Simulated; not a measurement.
**H_i (bond centre, by O) in LiTaO3 (R3c), charge −1**

How does the lattice of LiTaO3 (R3c) respond to H_i (bond centre, by O) at charge −1, and which states lie at the filling edge? The model is a cell of 80 host atoms with 1 H put in.

Main program and level: unnamed code; plane-wave PAW DFT, PBEsol; relaxation and single points of a defect supercell at fixed charge in a uniform background.

### 1. Starting point

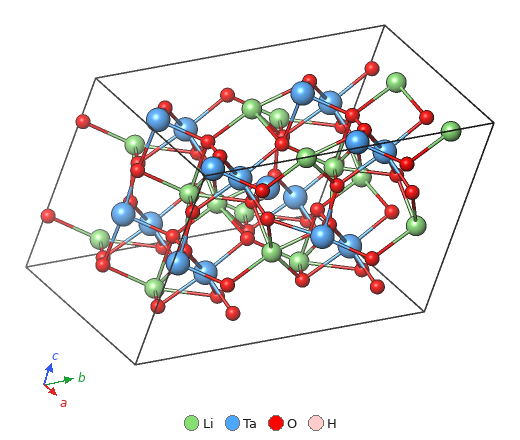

The starting structure, seen slightly off an axis (lithium green, tantalum blue, oxygen red, hydrogen pink). H lies hidden behind other atoms in this view. Some periodic images of atoms are drawn too.

The cell holds 81 atoms: 16 Li, 16 Ta, 48 O and 1 H. Cell: a = 10.934 Å, b = 10.934 Å, c = 10.934 Å, α = 56.1°, β = 56.1°, γ = 56.1°. It derives from LiTaO3 (space group R3c). Nearest the centre at fractional (0.592, 0.431, 0.528): H81 at 0.00 Å, O56 at 0.96 Å, Ta3 at 0.96 Å, O68 at 2.24 Å, O37 at 2.25 Å, O15 at 2.26 Å, O49 at 2.28 Å, Li51 at 2.51 Å. The cell carries charge −1.

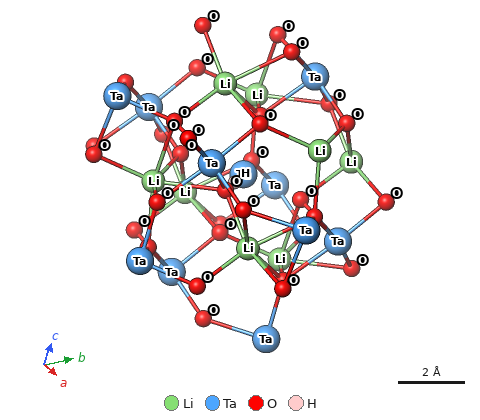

The atoms within 5 Å of the centre.

Known beforehand: the electronic dielectric constant, (5.06, 5.06, 5.17), and the static one, (42.66, 42.66, 37.55), from a response run on this crystal (DFPT, PBEsol) at that run's own cell.

The cell's shortest repeat is 10.3 Å.

### 2. Relaxing the atoms, PBEsol

Each atom starts 0.05 Å or so off its site in a random direction. Forces are taken at one point at (¼, ¼, ¼). The cell holds 1 electron more than the neutral one, with a uniform background that keeps it neutral on the whole.

qm1.relax/input.yaml

```yaml
crystal:
  lattice:
    - [5.13920616, 2.96712202, 9.18299694]
    - [-5.13920616, 2.96712202, 9.18299694]
    - [0.0, -5.93424415, 9.18299691]
  atoms:
    - { symbol: Li, position: [0.14120164, 0.14120164, 0.14120164] }
    - { symbol: Li, position: [0.39120164, 0.39120164, 0.39120164] }
    - { symbol: Ta, position: [0.49959563, 0.49959563, 0.49959563] }
    - { symbol: Ta, position: [0.24959563, 0.24959563, 0.24959563] }
    - { symbol: O, position: [0.43227095, 0.30853345, 0.11249782] }
    - { symbol: O, position: [0.18227095, 0.36249782, 0.05853345] }
    - { symbol: O, position: [0.36249782, 0.05853345, 0.18227095] }
    - { symbol: O, position: [0.05853345, 0.18227095, 0.36249782] }
    - { symbol: O, position: [0.11249782, 0.43227095, 0.30853345] }
    - { symbol: O, position: [0.30853345, 0.11249782, 0.43227095] }
    - { symbol: Li, position: [0.14120164, 0.14120164, 0.64120164] }
    - { symbol: Li, position: [0.39120164, 0.39120164, 0.89120164] }
    - { symbol: Ta, position: [0.49959563, 0.49959563, 0.99959563] }
    - { symbol: Ta, position: [0.24959563, 0.24959563, 0.74959563] }
    - { symbol: O, position: [0.43227095, 0.30853345, 0.61249782] }
    - { symbol: O, position: [0.18227095, 0.36249782, 0.55853345] }
    - { symbol: O, position: [0.36249782, 0.05853345, 0.68227095] }
    - { symbol: O, position: [0.05853345, 0.18227095, 0.86249782] }
    - { symbol: O, position: [0.11249782, 0.43227095, 0.80853345] }
    - { symbol: O, position: [0.30853345, 0.11249782, 0.93227095] }
    - { symbol: Li, position: [0.14120164, 0.64120164, 0.14120164] }
    - { symbol: Li, position: [0.39120164, 0.89120164, 0.39120164] }
    - { symbol: Ta, position: [0.49959563, 0.99959563, 0.49959563] }
    - { symbol: Ta, position: [0.24959563, 0.74959563, 0.24959563] }
    - { symbol: O, position: [0.43227095, 0.80853345, 0.11249782] }
    - { symbol: O, position: [0.18227095, 0.86249782, 0.05853345] }
    - { symbol: O, position: [0.36249782, 0.55853345, 0.18227095] }
    - { symbol: O, position: [0.05853345, 0.68227095, 0.36249782] }
    - { symbol: O, position: [0.11249782, 0.93227095, 0.30853345] }
    - { symbol: O, position: [0.30853345, 0.61249782, 0.43227095] }
    - { symbol: Li, position: [0.14120164, 0.64120164, 0.64120164] }
    - { symbol: Li, position: [0.39120164, 0.89120164, 0.89120164] }
    - { symbol: Ta, position: [0.49959563, 0.99959563, 0.99959563] }
    - { symbol: Ta, position: [0.24959563, 0.74959563, 0.74959563] }
    - { symbol: O, position: [0.43227095, 0.80853345, 0.61249782] }
    - { symbol: O, position: [0.18227095, 0.86249782, 0.55853345] }
    - { symbol: O, position: [0.36249782, 0.55853345, 0.68227095] }
    - { symbol: O, position: [0.05853345, 0.68227095, 0.86249782] }
    - { symbol: O, position: [0.11249782, 0.93227095, 0.80853345] }
    - { symbol: O, position: [0.30853345, 0.61249782, 0.93227095] }
    - { symbol: Li, position: [0.64120164, 0.14120164, 0.14120164] }
    - { symbol: Li, position: [0.89120164, 0.39120164, 0.39120164] }
    - { symbol: Ta, position: [0.99959563, 0.49959563, 0.49959563] }
    - { symbol: Ta, position: [0.74959563, 0.24959563, 0.24959563] }
    - { symbol: O, position: [0.93227095, 0.30853345, 0.11249782] }
    - { symbol: O, position: [0.68227095, 0.36249782, 0.05853345] }
    - { symbol: O, position: [0.86249782, 0.05853345, 0.18227095] }
    - { symbol: O, position: [0.55853345, 0.18227095, 0.36249782] }
    - { symbol: O, position: [0.61249782, 0.43227095, 0.30853345] }
    - { symbol: O, position: [0.80853345, 0.11249782, 0.43227095] }
    - { symbol: Li, position: [0.64120164, 0.14120164, 0.64120164] }
    - { symbol: Li, position: [0.89120164, 0.39120164, 0.89120164] }
    - { symbol: Ta, position: [0.99959563, 0.49959563, 0.99959563] }
    - { symbol: Ta, position: [0.74959563, 0.24959563, 0.74959563] }
    - { symbol: O, position: [0.93227095, 0.30853345, 0.61249782] }
    - { symbol: O, position: [0.68227095, 0.36249782, 0.55853345] }
    - { symbol: O, position: [0.86249782, 0.05853345, 0.68227095] }
    - { symbol: O, position: [0.55853345, 0.18227095, 0.86249782] }
    - { symbol: O, position: [0.61249782, 0.43227095, 0.80853345] }
    - { symbol: O, position: [0.80853345, 0.11249782, 0.93227095] }
    - { symbol: Li, position: [0.64120164, 0.64120164, 0.14120164] }
    - { symbol: Li, position: [0.89120164, 0.89120164, 0.39120164] }
    - { symbol: Ta, position: [0.99959563, 0.99959563, 0.49959563] }
    - { symbol: Ta, position: [0.74959563, 0.74959563, 0.24959563] }
    - { symbol: O, position: [0.93227095, 0.80853345, 0.11249782] }
    - { symbol: O, position: [0.68227095, 0.86249782, 0.05853345] }
    - { symbol: O, position: [0.86249782, 0.55853345, 0.18227095] }
    - { symbol: O, position: [0.55853345, 0.68227095, 0.36249782] }
    - { symbol: O, position: [0.61249782, 0.93227095, 0.30853345] }
    - { symbol: O, position: [0.80853345, 0.61249782, 0.43227095] }
    - { symbol: Li, position: [0.64120164, 0.64120164, 0.64120164] }
    - { symbol: Li, position: [0.89120164, 0.89120164, 0.89120164] }
    - { symbol: Ta, position: [0.99959563, 0.99959563, 0.99959563] }
    - { symbol: Ta, position: [0.74959563, 0.74959563, 0.74959563] }
    - { symbol: O, position: [0.93227095, 0.80853345, 0.61249782] }
    - { symbol: O, position: [0.68227095, 0.86249782, 0.55853345] }
    - { symbol: O, position: [0.86249782, 0.55853345, 0.68227095] }
    - { symbol: O, position: [0.55853345, 0.68227095, 0.86249782] }
    - { symbol: O, position: [0.61249782, 0.93227095, 0.80853345] }
    - { symbol: O, position: [0.80853345, 0.61249782, 0.93227095] }
    - { symbol: H, position: [0.591548, 0.430982, 0.528446] }
  host:
    repeats: [2, 2, 2]
    atoms:
      - { symbol: Li, position: [0.28240328, 0.28240328, 0.28240328] }
      - { symbol: Li, position: [0.78240328, 0.78240328, 0.78240328] }
      # ... 8 more atoms of the perfect host
total_charge: -1
basis:
  ecutwfc: 420
  xc_grid: 2
hamiltonian:
  xc: pbesol
kpoints:
  mp_grid: { grid: [1, 1, 1], shift: [0.25, 0.25, 0.25] }
scf:
  occupations: { method: fixed }
  max_iter: 80
output:
  forces: true
  charged_corrections:
    epsilon: [5.06, 5.06, 5.17]
    static_epsilon: [42.66, 42.66, 37.55]
    defect_position: [0.591548, 0.430982, 0.528446]
relax:
  f_tol: 0.02
  max_steps: 80
  random_displacement: { amplitude: 0.05, seed: 4002 }
checkpoint:
  write: "../qm1.relax.run"
  compress: false
  write_wavefunctions: true
  write_every: 100000
```

Started as:

```console
dft run input.yaml --threads 4 --pin off --max-ram 7536MiB --backend cpu --events-out ev --progress --plain --runs-dir out
```

Numbers of over 12 decimals in the logs are rounded to 6 here.

The program printed:

```text
[... repeated set-up lines and file paths are left out, and long positions are rounded to six places ...]
Engine: dft, aarch64-unknown-linux-gnu
Pseudopotentials: kind: paw
Pseudopotential: Li, paw, valence charge 3, recommended cutoff 420 eV (normal), Li.paw
Pseudopotential: Ta, paw, valence charge 13, recommended cutoff 420 eV (normal), Ta.paw
Pseudopotential: O, paw, valence charge 6, recommended cutoff 420 eV (normal), O.paw
Pseudopotential: H, paw, valence charge 1, recommended cutoff 420 eV (normal), H.paw
Functional definition: PBEsol
  exchange = pbesol_x
  correlation = pbesol_c
Crystal: 81 atoms, lattice volume = 840.170 Å³
Basis set: ecut = 420 eV, 16399 PW (Γ), exchange–correlation on 150×150×150 points (8 copies of the dense FFT grid, shifted against one another)
Bands: 354, of which v1, the nominal top of the filled ones, is band 273 counted from 1 (272 counted from 0)
Symmetry: 1 space group operations
k-points: 1
Non-local potential: Li, projectors of the file, l = 0: 3, l = 1: 2, l = 2: 1
Non-local potential: Ta, projectors of the file, l = 0: 3, l = 1: 2, l = 2: 2, l = 3: 1
Non-local potential: O, projectors of the file, l = 0: 2, l = 1: 2, l = 2: 1
Non-local potential: H, projectors of the file, l = 0: 2, l = 1: 1
PAW form: soft (Blöchl's): semilocal exchange-correlation on the pseudo side does not see the compensation charge
PAW frozen core: Ta, regenerated for the run's functional, and the local potential with it (the file was generated under x = pbe(κ = 0.804, μ = 0.219515), c = pbe(β = 0.066725))
PAW frozen core: O, regenerated for the run's functional, and the local potential with it (the file was generated under x = pbe(κ = 0.804, μ = 0.219515), c = pbe(β = 0.066725))
PAW one-centre angular grid: Li, 110 points (default); XC on 64 Gauss nodes
PAW one-centre angular grid: Ta, 590 points (default); XC on 64 Gauss nodes
PAW one-centre angular grid: O, 110 points (default); XC on 64 Gauss nodes
PAW one-centre angular grid: H, 110 points (default); XC on 64 Gauss nodes
Initial density: superposition of atomic densities (neutral atoms scaled as one to the charged cell's electrons: chi_scale 0, normalization atom), corrected by the library's trained network
Initial wavefunctions: pseudopotential atomic-orbital guess
Functional: x = pbesol(κ = 0.804, μ = 0.123457), c = pbesol(β = 0.046)
SCF iter   1: F=—  HF=-187157.945647 eV  |F-HF|=—  |Δ(HF+E_count)|=         —  Δρ=2.59e-2  dr2=5.39e0  ethr=1.77e-3  ⟨swp⟩=5.0  Hψ=1079  notcnv=0  defer=75
preconditioner: auto → Resta (q_TF=auto, 2.539 Å⁻¹)  ε∞=5.1  [insulator: Δε(μ)=0.102 eV  Ē_g=12.469 eV  n_scr=234 (ndim 8)  ℏωp=25.2 eV  f_vac=0.019  ε∞_Penn≈5.1]
[...]
Step failed. What follows is not a result of the run: it is the report of the last solve that finished, which converged after 12 SCF iterations.
Free energy (F): -187156.747568 eV
Harris-Foulkes:  -187156.747569 eV  (|F-HF|=3.56e-7)
Internal energy: -187156.747568 eV  (E = F + TS)
E sigma→0 (E₀):  -187156.747568 eV
Fermi energy:    11.457085 eV
--- Per-component energies (eV) ---
  E_band       = -4691.178510
  E_kinetic    = 14644.208382
  E_local      = -31981.612856  (includes V_loc(G=0)·N_el)
  E_nonlocal   = 2076.319536
  E_hartree    = 11164.305677
  E_xc         = -7159.092915
  E_vxc        = -7994.845708  (∫ρ·V_xc dr)
  E_paw        = -140005.506932  (= ΣΔE_a)
  E_vpaw       = -3763.992720  (= ΣTr[D̂ρ^β])
  E_aug_tail   = 0.118673  (compensation charges beyond the density's cutoff)
  E_ewald      = -35900.599297
  E_core_change = 5.112163  (= ΣΔE_core)
  E_smearing   = -0.000000  (= −TS)
  E_closure    = 0.000000  (closes the sum)
  E_deformation_potential = -18.199990  (in the stress; not in F)
  Σ components = -187156.747568   (vs F -187156.747568, Δ=0.00e0)
--- Forces (eV/Å), atoms counted from 1 ---
  atom   1  Li     0.14461014    -0.03065755     0.08946316
  atom   2  Li    -0.02473333     0.10375087     0.10904631
  atom   3  Ta   -45.59877928     6.75978102   -27.70039757
  [... 11 atoms left out ...]
  atom  15  O     -0.06142180     0.03759932     0.12910897
  [... 21 atoms left out ...]
  atom  37  O      0.73698668    -0.28737977    -0.18310487
  [... 4 atoms left out ...]
  atom  42  Li    -0.13193152     0.31659946     0.09149970
  [... 6 atoms left out ...]
  atom  49  O      0.67288642     0.02853042     0.11231906
  [... 1 atom left out ...]
  atom  51  Li     0.27437916    -0.17674045    -0.37089115
  [... 2 atoms left out ...]
  atom  54  Ta     1.08291347    -2.68491081     1.76555646
  [... 1 atom left out ...]
  atom  56  O      5.13237097     0.52693286     3.05899287
  [... 11 atoms left out ...]
  atom  68  O      0.49644253    -0.37954087     0.73108413
  [... 12 atoms left out ...]
  atom  81  H     38.84465861    -4.69320954    21.85304524
  max |Σ_I F_I| component: 2.65e-4 eV/Å
--- Charged-cell corrections in eV (Makov–Payne, q = -1.000 e, ε = [42.660, 42.660, 37.550]) ---
  F (periodic)     = -187156.747568  (uncorrected; the corrections below are reported, never added to it)
  E_corr1          = +0.053693  (monopole, q²α_M/2ε̄L, of the cell on which ε is isotropic)
  F Makov-Payne    = -187156.693875  (F + E_corr1; no measured alignment; for a localised charge, not one spread in a band: unchecked)
  no potential alignment in this run, which stands beside a crystal: run the host's input off dft write-host-input, and read the two finished runs by dft place-levels (neither reads a slab, a wire or a sheet, whose cell leaves a vacuum)
--- Band table (eV) ---
  k-point 0: bands = ["-59.3670", "-59.3011", "-59.2372", "-59.2275", [... 346 left out ...] "18.1628", "18.1862", "18.2694", "18.3263"]
End of that report.
Error: did not converge after 80 iterations: dr2 = 1.81e-1 (threshold 1.00e-4), under the density mixer `msr1`, which `scf.mixing.algorithm: auto` chose by the deck's other keys (type `scf.mixing.algorithm: msr1` to keep it); [...]
```

It took 1.8 min on 4 threads of Arm Neoverse V1, shared host; peak memory 1.7 GiB.

No converged result was reached; the numbers in the log don't describe the system.

The program's message: “Error: did not converge after 80 iterations: dr2 = 1.81e-1 (threshold 1.00e-4), under the density mixer `msr1`, which `scf.mixing.algorithm: auto` chose by the deck's other keys (type `scf.mixing.algo …”

[end of part 1 of 3]

[Logs are printed without paths, hosts, clocks, repeated set-up lines and the standing remarks that a program may print on its own settings, such as how far it seeks lower states.]

[Hosts, paths, dates, database ids (printed as entryN), source tags and the programs' standing remarks are cut or masked in the printed files.]

[A defect's name tells the site on which it was built; relaxed atoms can leave that site.]

[For some hosts the program warned that the k-mesh of the response run may be too coarse for force constants and the static dielectric constant; such warnings are not shown here.]
